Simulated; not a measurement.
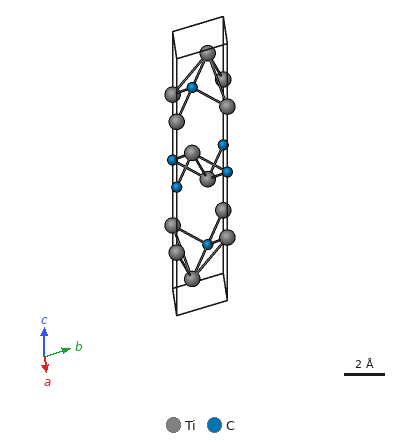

Figure 1. The structure (ball-and-stick view of the cell 3 times as large as that of the calculation, set on its symmetry axes, seen at an oblique angle).

# Phonon calculation, with input and output: Ti2C

The run: phonon calculation of Ti2C (R-3m, 3 atoms in the cell). Method and program: DFT PBE, scalar-relativistic, plane waves, PAW, no spin polarisation.

The structure derives from a Materials Project entry. It belongs to a series of runs on one base structure; here: response run with fmesh.

The input:
```yaml
crystal:
  lattice:
    - [1.5419685247, 0.8902559428, 4.8388274589]
    - [-1.5419685247, 0.8902559428, 4.8388274589]
    - [0.0, -1.7805118856, 4.8388274589]
  atoms:
    - { symbol: Ti, position: [0.2453063281, 0.2453063281, 0.2453063281] }
    - { symbol: Ti, position: [0.7546936719, 0.7546936719, 0.7546936719] }
    - { symbol: C, position: [0.5, 0.5, 0.5] }
basis:
  ecutwfc: 420
kpoints:
  mp_grid: { grid: [18, 18, 18] }
hamiltonian:
  xc: pbe
scf:
  occupations: { method: fermi_dirac, width: 0.15 }
output:
  eigenvalues: true
phonons:
  method: dfpt
  field_mesh: kpoints
```

Launched with:
```bash
dft run input.yaml --threads 1 --pin off --max-ram 3072MiB --backend cpu --events-out ev --progress --plain --runs-dir out
```

Output:
```
band count auto-derived: 19 (N_el = 28.0; filled up to band 14; 18 by the electrons, moments and atoms)
Engine: dft, x86_64-unknown-linux-gnu
Pseudopotentials: kind: paw
Pseudopotential: Ti, paw, valence charge 12, recommended cutoff 420 eV (normal), Ti.paw
Pseudopotential: C, paw, valence charge 4, recommended cutoff 420 eV (normal), C.paw
Functional definition: PBE
  parameter kappa = 0.804
  parameter beta = 0.06672455060314922
  exchange = pbe_x(kappa = kappa, mu = beta*pi^2/3)
  correlation = pbe_c(beta = beta)
Crystal: 3 atoms, lattice volume = 39.855 Å³
Basis set: ecut = 420 eV, 785 PW (Γ), exchange–correlation on 72×72×72 points (8 copies of the dense FFT grid, shifted against one another)
Bands: 19, of which v1, the nominal top of the filled ones, is band 14 counted from 1 (13 counted from 0)
Symmetry: 12 space group operations
k-points: 1550 of 5832 (irreducible under 2 space group operations, time reversal used)
Non-local potential: Ti, projectors of the file, l = 0: 3, l = 1: 2, l = 2: 3, l = 3: 1
Non-local potential: C, projectors of the file, l = 0: 2, l = 1: 2, l = 2: 1
PAW form: soft (Blöchl's): semilocal exchange-correlation on the pseudo side does not see the compensation charge
PAW one-centre angular grid: Ti, 590 points (default); XC on 64 Gauss nodes
PAW one-centre angular grid: C, 110 points (default); XC on 64 Gauss nodes
Initial density: superposition of atomic densities (neutral atoms: chi_scale 0, normalization atom), corrected by the library's trained network
Initial wavefunctions: pseudopotential atomic-orbital guess
Functional: x = pbe(κ = 0.804, μ = 0.2195149727645171), c = pbe(β = 0.06672455060314922)
SCF iter   1: F=—  HF=-5252.310286 eV  |F-HF|=—  |Δ(HF+E_count)|=         —  Δρ=6.37e-3  dr2=2.38e-2  ethr=1.77e-3  ⟨swp⟩=4.2  Hψ=124465  notcnv=0
preconditioner: auto → Kerker (q_TF=auto, 2.572 Å⁻¹)  [metal: Δε(μ)=0.004 eV  Ē_g=5.657 eV  σ=0.150 eV  W_gap=0.01  n_scr=14 (ndim 8)  ℏωp=20.4 eV  f_vac=0.000  D(μ)=1.88/eV (n_scr^D=22)]
SCF iter   2: F=—  HF=-5252.306271 eV  |F-HF|=—  |Δ(HF+E_count)|=   4.02e-3  Δρ=3.37e-3  dr2=8.28e-3  ethr=8.48e-5  ⟨swp⟩=1.0  Hψ=41851  notcnv=0
SCF iter   3: F=—  HF=-5252.304642 eV  |F-HF|=—  |Δ(HF+E_count)|=   1.63e-3  Δρ=7.09e-4  dr2=4.81e-4  ethr=2.96e-5  ⟨swp⟩=2.2  Hψ=35652  notcnv=0
SCF iter   4: F=—  HF=-5252.304542 eV  |F-HF|=—  |Δ(HF+E_count)|=   1.00e-4  Δρ=1.98e-4  dr2=2.27e-5  ethr=1.72e-6  ⟨swp⟩=2.0  Hψ=36934  notcnv=0
SCF iter   5: F=—  HF=-5252.304536 eV  |F-HF|=—  |Δ(HF+E_count)|=   6.22e-6  Δρ=6.69e-5  dr2=2.07e-6  ethr=8.09e-8  ⟨swp⟩=3.0  Hψ=59152  notcnv=0
SCF iter   6: F=—  HF=-5252.304536 eV  |F-HF|=—  |Δ(HF+E_count)|=   1.30e-7  Δρ=1.82e-5  dr2=1.32e-7  ethr=7.39e-9  ⟨swp⟩=2.0  Hψ=39060  notcnv=0
SCF iter   7: F=—  HF=-5252.304536 eV  |F-HF|=—  |Δ(HF+E_count)|=   1.73e-8  Δρ=5.52e-6  dr2=1.12e-8  ethr=4.73e-10  ⟨swp⟩=2.4  Hψ=47124  notcnv=0
SCF iter   8: F=—  HF=-5252.304536 eV  |F-HF|=—  |Δ(HF+E_count)|=   2.01e-9  Δρ=1.51e-6  dr2=7.84e-10  ethr=4.00e-11  ⟨swp⟩=2.5  Hψ=47228  notcnv=0
SCF iter   9: F=—  HF=-5252.304536 eV  |F-HF|=—  |Δ(HF+E_count)|=  2.27e-11  Δρ=2.39e-7  dr2=2.01e-11  ethr=2.80e-12  ⟨swp⟩=2.0  Hψ=38601  notcnv=0
SCF iter  10: F=-5252.304536 eV  HF=-5252.304536 eV  |F-HF|=1.82e-12  |Δ(HF+E_count)|=  2.73e-12  Δρ=6.03e-8  dr2=1.21e-12  ethr=1.00e-12  ⟨swp⟩=4.7  Hψ=102773  notcnv=0
the search or the solves at the SCF's close seem to have found levels that the self-consistency loop had missed (the run counts 4). By its estimate they hold 2.13e-12 electrons. The energies and the density leave them out; if the run goes on with those levels, later outputs use occupations computed again with them
SCF 1 converged in 10 iterations: F = -5252.304536 eV  dr2 = 1.21e-12
  greatest PAW one-centre occupation: 0.999 electrons in one spin orbital (limit 2), on the Ti atom at site 1 (counted from 0), in its partial waves of l = 0
```

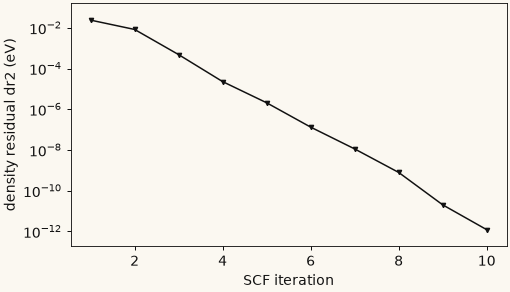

Figure 2. Convergence of the self-consistent field: density residual dr2 against the SCF iteration. The residual falls at every step.

```
DFPT response loops at Γ: preconditioner auto → Kerker (q_TF=auto, 2.572 Å⁻¹) (partly filled bands, converged f_vac=0.000); β = 1.00, the filter's whole step (`scf.mixing.beta` (0.50) is not read by the response loops under this deck's `scf.mixing.preconditioner`; to damp them name `kerker` or `kerker_dos`, under which they read `scf.mixing.beta`, and type it under 1.00, their step now; both keys bind the ground state too); Broyden in place of MSR1
the run's response loops start from zero, take more passes and end by a threshold: the memory limit or budget leaves too little room for the subspace of the ground state's own states beside the solves, or none could be made (phonons.method)
SCF converged after 10 iterations
Free energy (F): -5252.304536 eV
Harris-Foulkes:  -5252.304536 eV  (|F-HF|=1.82e-12)
Internal energy: -5252.158025 eV  (E = F + TS)
E sigma→0 (E₀):  -5252.231280 eV
Entropy (-TS):   -0.146511 eV (-48.837 meV/atom)
Fermi energy:    13.156408 eV
--- Per-component energies (eV) ---
  E_band       = -297.624274
  E_kinetic    = 634.632848
  E_local      = -1779.810120  (includes V_loc(G=0)·N_el)
  E_nonlocal   = 40.052340
  E_hartree    = 729.675479
  E_xc         = -244.703171
  E_vxc        = -305.786556  (∫ρ·V_xc dr)
  E_paw        = -2192.869204  (= ΣΔE_a)
  E_vpaw       = -346.063977  (= ΣTr[D̂ρ^β])
  E_aug_tail   = 0.000269  (compensation charges beyond the density's cutoff)
  E_ewald      = -2439.136467
  E_smearing   = -0.146511  (= −TS)
  E_closure    = -0.000000  (closes the sum)
  Σ components = -5252.304536   (vs F -5252.304536, Δ=0.00e0)
--- Band table (eV; the first three rows and the last of 1550) ---
  k-point 0: bands = ["-43.5460", "-43.4488", "-20.1135", "-19.6186", "-19.6186", "-19.5658", "-19.5452", "-19.5452", "1.8085", "8.3542", "10.6484", "10.6484", "11.1178", "13.6869", "13.6869", "14.1700", "15.0963", "15.0963", "16.1448"]
  k-point 1: bands = ["-43.5440", "-43.4482", "-20.1084", "-19.6293", "-19.6210", "-19.5674", "-19.5554", "-19.5474", "1.8517", "8.4108", "10.4096", "10.6595", "11.3162", "13.6334", "13.7200", "14.1902", "14.9730", "15.1025", "16.1391"]
  k-point 2: bands = ["-43.5382", "-43.4467", "-20.0932", "-19.6593", "-19.6280", "-19.5849", "-19.5730", "-19.5539", "1.9765", "8.5753", "10.0353", "10.6885", "11.5601", "13.4785", "13.8167", "14.2540", "14.6785", "15.1330", "16.1195"]
  k-point 1549: bands = ["-43.5201", "-43.4751", "-19.9471", "-19.7413", "-19.5965", "-19.5965", "-19.5675", "-19.5675", "2.0587", "7.5528", "10.7927", "10.7927", "12.2766", "13.3374", "14.0388", "14.0388", "14.9372", "14.9372", "15.2701"]
--- Phonons (Γ-DFPT): 4 representative perturbations + reference, on 1550 of 5832 k-points (Σ response iterations 35) ---
  k mesh reduced under 2 symmetry operations, with k and −k counted as one. Each operation leaves every solved perturbation unchanged. A smaller set is not used because it would not reduce the number of displacements times k-points to solve
  ASR residual: 1.642e-3 → 0.000e0 eV/Å²; symmetrization residual: 1.135e-5 eV/Å²
  ASR residual per site (eV/Å²): 1.64e-3 1.64e-3 1.88e-5
  Γ frequencies (cm⁻¹): 0.00 0.00 0.00 260.39 260.39 342.60 537.98 627.07 627.07
  non-analytic LO–TO correction: not included (Born effective charges unavailable; polar crystals: no LO–TO splitting at Γ)
```

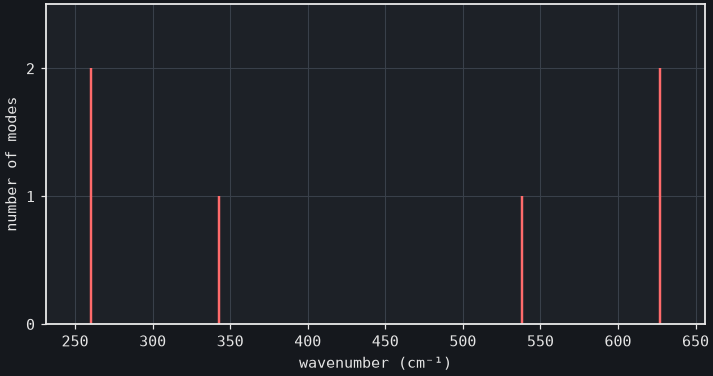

Figure 3. Optical phonons at the zone centre (no LO–TO term); neighbouring modes closer than 3 cm⁻¹ are counted in one stick. 6 modes from 260 to 627 cm⁻¹, none imaginary.

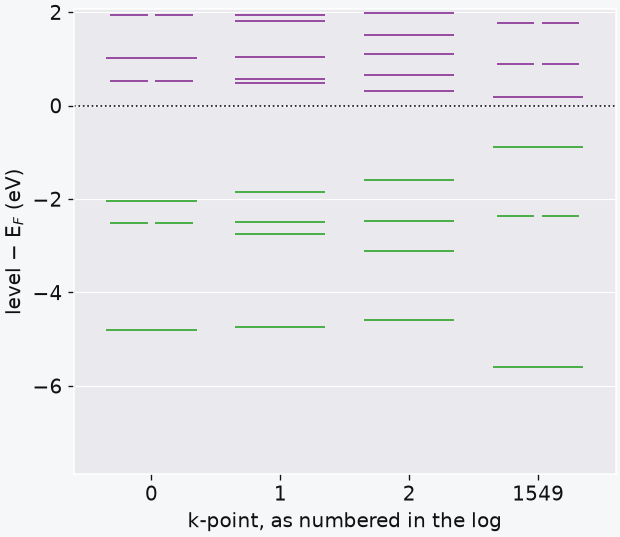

Figure 4. Kohn–Sham levels near the Fermi level (dotted) at the few k-points that the log prints; levels within 0.02 eV of each other stand side by side. The system is metallic on the full mesh.

Summary:

```json
{"quantity": "outcome", "value": "converged"}
{"quantity": "space group (tolerance 0.01 Å)", "value": "R-3m (166)"}
{"quantity": "electrons treated", "value": "28"}
{"quantity": "free energy", "value": "−5252.3045 eV"}
{"quantity": "Fermi energy", "value": "13.156 eV"}
{"quantity": "gap on the k-point mesh", "value": "none (metallic)"}
{"quantity": "hardware", "value": "1 thread of Intel Xeon (Granite Rapids), 32 GiB of memory available, shared host"}
{"quantity": "wall time", "value": "17 min"}
{"quantity": "peak memory", "value": "2.9 GiB"}
```

Notes:

Results for this metal are sensitive to the k-point mesh.
